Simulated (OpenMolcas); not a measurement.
**Ir²⁺ among point charges: CASSCF and CASPT2 levels and susceptibility**

How does a field of 4 point charges split the states of Ir²⁺, and what χT follows?

Method: state-averaged CASSCF and CASPT2, spin-orbit coupling by RASSI with atomic mean-field integrals. Code: OpenMolcas 26.06.

### Step 1. The system

- Species: Ir²⁺ (iridium, Z = 77, 75 electrons)
- Basis: ANO-RCC-VTZP [8s7p5d3f1g], 84 functions
- Scalar Hamiltonian: DKH2, point nucleus
- Inactive shells: 1s 2s 2p 3s 3p 3d 4s 4p 4d 4f 5s 5p
- Active space: 7 electrons in 5 orbitals (5d)
- Some configurations of this space: 5d⁷
- Orbitals: optimised for each spin and parity, averaged over all roots

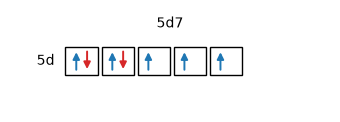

The shells outside the core, filled by Hund's rule for the drawing.

The ion sits among 4 point charges of -1.3 e arranged as a square (D4h), 2.15 Å from the ion.

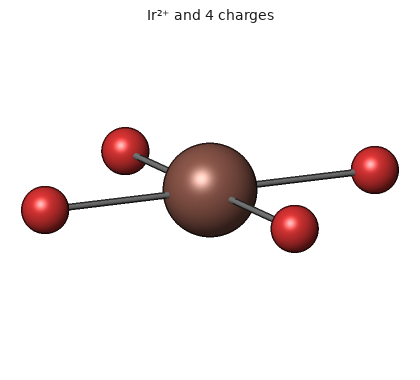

The ion and the point charges (red).

Each step is its own input file, run in one work folder so that later steps find the files of earlier ones. Labels, J, g values, rates, χT and fits are worked out afterwards by a script from the matrices that RASSI stores. The input lists half of the charges; inversion (Group=XYZ) makes the rest.

### Step 2. One- and two-electron integrals

a.inp

```
&GATEWAY
Coord
1

Ir 0.0 0.0 0.0
Basis=ANO-RCC-VTZP
Group=XYZ
NoMove
AngMom=0.0 0.0 0.0
AMFI
XField
2 Angstrom 0
2.150000 0.000000 0.000000 -1.300000
0.000000 2.150000 0.000000 -1.300000
&SEWARD
```

Run with:

```bash
> OMP_NUM_THREADS=1 MOLCAS_MEM=1689 MOLCAS_PROJECT=a pymolcas a.inp > a.log
```

Log:

```text
Basis set label: IR.ANO-RCC...8S7P5D3F1G.

      Electronic valence basis set:
      ------------------
      Associated Effective Charge  77.000000 au
      Associated Actual Charge     77.000000 au
      Nuclear Model: Point charge

      Shell  nPrim  nBasis  Cartesian Spherical Contaminant
         s      24       8        X
         p      21       7        X
         d      15       5                 X
         f      11       3                 X
         g       4       1                 X
                  Relativistic Douglas-Kroll-Hess integrals:
                    - DKH order of Hamiltonian: 2
                    - DKH order of Properties : 0
                  Atomic mean-field integrals
```

### Step 3. CASSCF: quartets of even parity, 10 roots

a.inp

```
&RASSCF
FileOrb=start.orb
Symmetry=1
Spin=4
nActEl=7 0 0
Inactive=15 19
Ras2=5 0
CIRoot=10 10 1
SDav=10
CIMx=300
Iter=120 100
PrWF=0.3
OrbListing=Nothing
MaxOrb=0
>>> COPY $Project.JobIph JOB001
```

start.orb holds the contracted functions of the basis, ordered by shell, or the orbitals of the step before.

Log (excerpt; [...] marks lines left out):

```text
[...]
      Number of active orbitals                  5
[...]
      Spin quantum number                      1.5
[...]
      Active orbitals                            5   0
[...]
      Number of CSFs                            10
      Number of root(s) required                10
[...]
      Convergence after 12 iterations
[...]
      Natural orbitals and occupation numbers for root  1
      sym 1:   1.078908   1.921092   1.921092   1.078908   1.000000
      Natural orbitals and occupation numbers for root  2
      sym 1:   1.921092   1.078908   1.078908   1.921092   1.000000
      Natural orbitals and occupation numbers for root  3
      sym 1:   1.000000   1.968354   1.031646   1.968354   1.031646
::    RASSCF root number  1 Total energy: -17812.42128021
::    RASSCF root number  2 Total energy: -17812.42128021
::    RASSCF root number  3 Total energy: -17812.41339815
[...]
::    RASSCF root number  7 Total energy: -17812.38137424
::    RASSCF root number  8 Total energy: -17812.33944574
::    RASSCF root number  9 Total energy: -17812.33944574
::    RASSCF root number 10 Total energy: -17812.28191900
```

### Step 4. CASSCF: doublets of even parity, 40 roots

a.inp

```
&RASSCF
FileOrb=start.orb
Symmetry=1
Spin=2
nActEl=7 0 0
Inactive=15 19
Ras2=5 0
CIRoot=40 40 1
SDav=40
CIMx=300
Iter=120 100
PrWF=0.3
OrbListing=Nothing
MaxOrb=0
>>> COPY $Project.JobIph JOB002
```

Log (excerpt; [...] marks lines left out):

```text
[...]
      Number of active orbitals                  5
[...]
      Spin quantum number                      0.5
[...]
      Active orbitals                            5   0
[...]
      Number of CSFs                            40
      Number of root(s) required                40
[...]
      Convergence after  9 iterations
[...]
      Natural orbitals and occupation numbers for root  1
      sym 1:   1.918010   1.914471   1.071977   1.914471   0.181071
      Natural orbitals and occupation numbers for root  2
      sym 1:   1.859487   1.890822   1.983497   1.086996   0.179198
      Natural orbitals and occupation numbers for root  3
      sym 1:   1.983497   1.086996   1.859487   1.890822   0.179198
::    RASSCF root number  1 Total energy: -17812.37950485
::    RASSCF root number  2 Total energy: -17812.37747911
::    RASSCF root number  3 Total energy: -17812.37747911
[...]
::    RASSCF root number 27 Total energy: -17812.28935843
::    RASSCF root number 28 Total energy: -17812.27722286
::    RASSCF root number 29 Total energy: -17812.26396741
::    RASSCF root number 30 Total energy: -17812.26396741
```

### Step 5. State interaction with spin-orbit coupling

a.inp

```
&RASSI
NrOfJobIphs=2 10 40
1 2 3 4 5 6 7 8 9 10
1 2 3 4 5 6 7 8 9 10 11 12 13 14 15 16 17 18 19 20 21 22 23 24 25 26 27
28 29 30 31 32 33 34 35 36 37 38 39 40
IphNames
JOB001
JOB002
EJob
SpinOrbit
DIPRint=1.0
SOCoupling=1000.0
Subsets=2
Property=9
'ANGMOM' 1 'ANGMOM' 2 'ANGMOM' 3 'MLTPL  1' 1 'MLTPL  1' 2 'MLTPL  1' 3
'AMFI' 1 'AMFI' 2 'AMFI' 3
SOProperty=3
'ANGMOM' 1 'ANGMOM' 2 'ANGMOM' 3
```

Log:

```text
SPIN-FREE ENERGIES:
  (Shifted by EMIN (a.u.) =     -17812.4212802128)

 SF State       Relative EMIN(au)   Rel lowest level(eV)    D:o, cm**(-1)      L_eff

     1             0.0000000000        0.0000000000              0.0000         2.6
     2             0.0000000000        0.0000000000              0.0000         2.6
     3             0.0078820652        0.2144819217           1729.9134         2.8
     4             0.0100339097        0.2730365920           2202.1886         2.9
     5             0.0378245490        1.0292584122           8301.5289         2.9
     6             0.0399059734        1.0858968563           8758.3488         2.8
     7             0.0399059734        1.0858968563           8758.3488         2.8
    11             0.0417753584        1.1367654140           9168.6314         3.8
    12             0.0438011013        1.1918886848           9613.2306         4.1
    13             0.0438011013        1.1918886848           9613.2306         4.1
    14             0.0545123170        1.4833557132          11964.0707         3.8
    15             0.0560241713        1.5244953646          12295.8843         3.6
    16             0.0612623164        1.6670325542          13445.5243         2.6
    17             0.0614119242        1.6711035906          13478.3594         4.4
    18             0.0614119242        1.6711035906          13478.3594         4.4
    19             0.0751775961        2.0456866057          16499.5752         3.8
    20             0.0791731529        2.1544112443          17376.4986         3.2
    21             0.0791731529        2.1544112443          17376.4986         3.2
     8             0.0818344769        2.2268295592          17960.5917         1.9
     9             0.0818344769        2.2268295592          17960.5917         1.9
    22             0.0834663862        2.2712360742          18318.7543         4.1
    23             0.0925044401        2.5171740482          20302.3779         3.9
    24             0.0925044401        2.5171740482          20302.3779         3.9
    25             0.0925397714        2.5181354626          20310.1322         4.7
    26             0.0956081977        2.6016315965          20983.5740         2.9
    27             0.0983412890        2.6760027978          21583.4181         3.7
    28             0.0985638094        2.6820578887          21632.2557         3.2
    29             0.1048773851        2.8538590351          23017.9254         3.8
    30             0.1048773851        2.8538590351          23017.9254         3.8
    31             0.1154945346        3.1427663892          25348.1204         4.0
    32             0.1165769494        3.1722203968          25585.6830         2.6
    33             0.1165769499        3.1722204114          25585.6831         2.6
    34             0.1199296142        3.2634510540          26321.5079         4.3
    35             0.1314030277        3.5756585393          28839.6311         3.6
    36             0.1319217861        3.5897746768          28953.4854         3.8
    37             0.1319217867        3.5897746920          28953.4855         3.8
    10             0.1393612097        3.7922117039          30586.2501         1.2
    38             0.1440573498        3.9200001872          31616.9337         4.3
    39             0.1573127990        4.2806993338          34526.1686         3.5
    40             0.1573127990        4.2806993338          34526.1686         3.5
Eigenvalues of complex Hamiltonian:
   -----------------------------------
  (Shifted by EMIN (a.u.) =     -17812.4212802128)

 SO State       Relative EMIN(au)   Rel lowest level(eV)    D:o, cm**(-1)     J-value

     1            -0.0296857584        0.0000000000              0.0000         3.8
     2            -0.0296857584        0.0000000000              0.0000         3.8
     3            -0.0283216082        0.0371204176            299.3964         4.1
     4            -0.0283216082        0.0371204176            299.3964         4.1
     5            -0.0249669839        0.1284043947           1035.6513         3.4
     6            -0.0249669839        0.1284043947           1035.6513         3.4
     7            -0.0144787962        0.4138025216           3337.5424         2.9
     8            -0.0144787962        0.4138025216           3337.5424         2.9
     9            -0.0076698028        0.5990846701           4831.9437         2.3
    10            -0.0076698028        0.5990846701           4831.9437         2.3
    11             0.0000190405        0.8083087546           6519.4498         2.3
    12             0.0000190405        0.8083087546           6519.4498         2.3
    13             0.0015658219        0.8503988225           6858.9291         2.2
    14             0.0015658219        0.8503988225           6858.9291         2.2
    15             0.0064374774        0.9829633202           7928.1338         2.6
    16             0.0064374774        0.9829633202           7928.1338         2.6
    17             0.0108986491        1.1043579859           8907.2479         1.8
    18             0.0108986491        1.1043579859           8907.2479         1.8
    19             0.0254178577        1.4994457802          12093.8458         2.8
    20             0.0254178577        1.4994457802          12093.8458         2.8
    21             0.0259928273        1.5150915000          12220.0371         1.9
    22             0.0259928273        1.5150915000          12220.0371         1.9
    23             0.0340604533        1.7346227873          13990.6763         2.4
    24             0.0340604533        1.7346227873          13990.6763         2.4
    25             0.0382957785        1.8498718560          14920.2227         2.8
    26             0.0382957785        1.8498718560          14920.2227         2.8
    27             0.0407646155        1.9170523356          15462.0698         2.0
    28             0.0407646155        1.9170523356          15462.0698         2.0
    29             0.0421630790        1.9551064650          15768.9971         1.6
    30             0.0421630790        1.9551064650          15768.9971         1.6
    31             0.0423795372        1.9609965914          15816.5042         2.6
    32             0.0423795372        1.9609965914          15816.5042         2.6
    33             0.0481589699        2.1182629681          17084.9430         2.6
    34             0.0481589699        2.1182629681          17084.9430         2.6
    35             0.0488318082        2.1365718316          17232.6140         1.7
    36             0.0488318082        2.1365718316          17232.6140         1.7
    37             0.0496326933        2.1583650258          17408.3879         2.5
    38             0.0496326933        2.1583650258          17408.3879         2.5
    39             0.0545760641        2.2928809978          18493.3324         3.3
    40             0.0545760641        2.2928809978          18493.3324         3.3
    41             0.0654720916        2.5893770099          20884.7340         3.3
Weights of the five most important spin-orbit-free states for each spin-orbit state.

 SO State  Total energy (au)           Spin-free states, spin, and weights
 -------------------------------------------------------------------------------------------------------
    1        -0.029686       2 1.5  0.3190    1 1.5  0.3190    3 1.5  0.1247    4 1.5  0.0985   13 0.5  0.0225
    2        -0.029686       2 1.5  0.3190    1 1.5  0.3190    3 1.5  0.1247    4 1.5  0.0985   13 0.5  0.0225
    3        -0.028322       3 1.5  0.4056    1 1.5  0.2296    2 1.5  0.2296   11 0.5  0.0219    4 1.5  0.0208
    4        -0.028322       3 1.5  0.4056    1 1.5  0.2296    2 1.5  0.2296   11 0.5  0.0219    4 1.5  0.0208
    5        -0.024967       2 1.5  0.3092    1 1.5  0.3092    4 1.5  0.1612    5 1.5  0.0747   14 0.5  0.0430
    6        -0.024967       2 1.5  0.3092    1 1.5  0.3092    4 1.5  0.1612    5 1.5  0.0747   14 0.5  0.0430
    7        -0.014479       4 1.5  0.5410    5 1.5  0.1484    6 1.5  0.0552    7 1.5  0.0552   11 0.5  0.0470
    8        -0.014479       4 1.5  0.5410    5 1.5  0.1484    6 1.5  0.0552    7 1.5  0.0552   11 0.5  0.0470
    9        -0.007670       2 1.5  0.2197    1 1.5  0.2197    6 1.5  0.1372    7 1.5  0.1372   11 0.5  0.0980
   10        -0.007670       2 1.5  0.2197    1 1.5  0.2197    6 1.5  0.1372    7 1.5  0.1372   11 0.5  0.0980
   11         0.000019       1 1.5  0.1946    2 1.5  0.1946    7 1.5  0.1649    6 1.5  0.1649   15 0.5  0.1094
   12         0.000019       1 1.5  0.1946    2 1.5  0.1946    7 1.5  0.1649    6 1.5  0.1649   15 0.5  0.1094
```

Time for these steps: 18 s (1 thread of Arm Neoverse N1, shared host).

States without spin-orbit coupling:

```
state  degeneracy  E (cm-1)  free-ion L (%)
   4E           2         0          F (78)
  4A2           1      1730          F (91)
  4B2           1      2202         F (100)
  4B1           1      8302         F (100)
   4E           2      8758          F (88)
  2A1           1      9169          G (57)
   2E           2      9613          H (54)
  2B2           1     11964          G (45)
  2A2           1     12296          G (63)
  2A2           1     13446          P (60)
   2E           2     13478          H (57)
  2B1           1     16500          G (31)
   2E           2     17376          H (27)
   4E           2     17961          P (65)
  2A1           1     18319          G (76)
   2E           2     20302          G (79)
  2A2           1     20310          H (80)
  2B2           1     20984          D (46)
  2B1           1     21583          G (62)
  2A1           1     21632          D (65)
   2E           2     23018          H (43)
  2A1           1     25348          G (57)
   2E           2     25586          P (52)
  2A2           1     26322          H (72)
```

With spin-orbit coupling:

```tsv
E (cm-1)	Degeneracy	Label	2S+1	g
0.0	2	E3/2	4	2.35 2.35 3.46
299.4	2	E1/2	4	1.11 5.96 5.96
1036	2	E3/2	4	1.69 1.69 6.34
3338	2	E1/2	4	0.73 0.73 8.16
4832	2	E1/2	4	1.36 1.36 7.29
6519	2	E1/2	4	2.88 2.88 5.30
6859	2	E3/2	4	0.40 0.40 3.36
7928	2	E3/2	4	1.50 3.55 3.55
8907	2	E1/2	4	0.26 0.26 1.21
12094	2	E3/2	4	0.29 3.89 3.89
12220	2	E1/2	4	1.00 1.00 5.25
13991	2	E1/2	4	1.38 1.38 1.57
14920	2	E3/2	2	2.16 2.16 2.99
15462	2	E1/2	2	0.77 0.77 1.60
15769	2	E3/2	4	1.12 1.12 2.87
15817	2	E1/2	4	0.14 0.37 0.37
17085	2	E3/2	2	1.60 1.60 5.56
17233	2	E3/2	4	1.84 1.84 1.91
17408	2	E1/2	2	1.46 2.06 2.06
18493	2	E3/2	2	0.97 3.54 3.54
20885	2	E1/2	2	0.32 2.15 2.15
21730	2	E3/2	4	0.19 0.81 0.81
21844	2	E1/2	4	1.39 2.45 2.45
22501	2	E3/2	4	0.30 1.93 1.93
```

The table of states holds 24 of 37 computed; the rest, higher up, is left out. Principal g values are given for doublets only; a zero marks a field direction without first-order Zeeman splitting.

Powder χT (cm³ K/mol): 0.74 at 2 K, 0.78 at 5 K, 0.84 at 10 K, 0.96 at 20 K, 1.33 at 50 K, 1.92 at 100 K, 2.45 at 150 K, 2.85 at 200 K, 3.16 at 250 K, 3.38 at 300 K.

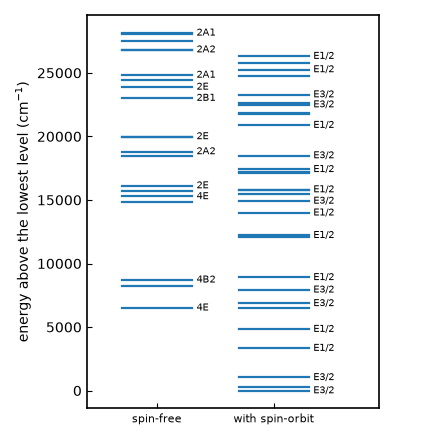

The states in the field without (left) and with (right) spin-orbit coupling.

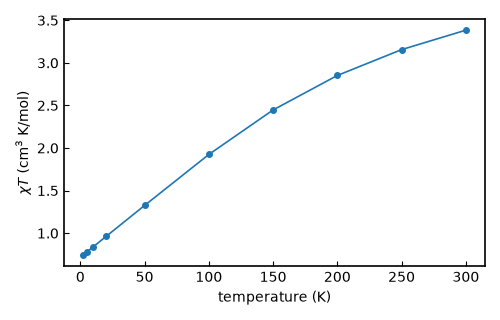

χT against temperature.

Orbitals of the lowest block (energies include the constant potential of the surroundings):

```
shell     space  energy (hartree)  mean occupation  ⟨r²⟩ (bohr²)
   1s  inactive        -2805.6680            2.000      0.000388
   2s  inactive         -496.1160            2.000       0.00633
   2p  inactive         -432.9839            6.000       0.00529
   3s  inactive         -118.0256            2.000        0.0413
   3p  inactive          -99.1202            6.000        0.0421
   3d  inactive          -77.3011           10.000        0.0352
   4s  inactive          -25.9993            2.000         0.203
   4p  inactive          -19.6525            6.000         0.229
   4d  inactive          -11.5055           10.000         0.264
   4f  inactive           -2.4437           14.000         0.343
   5s  inactive           -3.6377            2.000          1.11
   5p  inactive           -1.8829            6.000          1.47
   5d      RAS2                              7.000          3.20
```

[end of part 1 of 2]
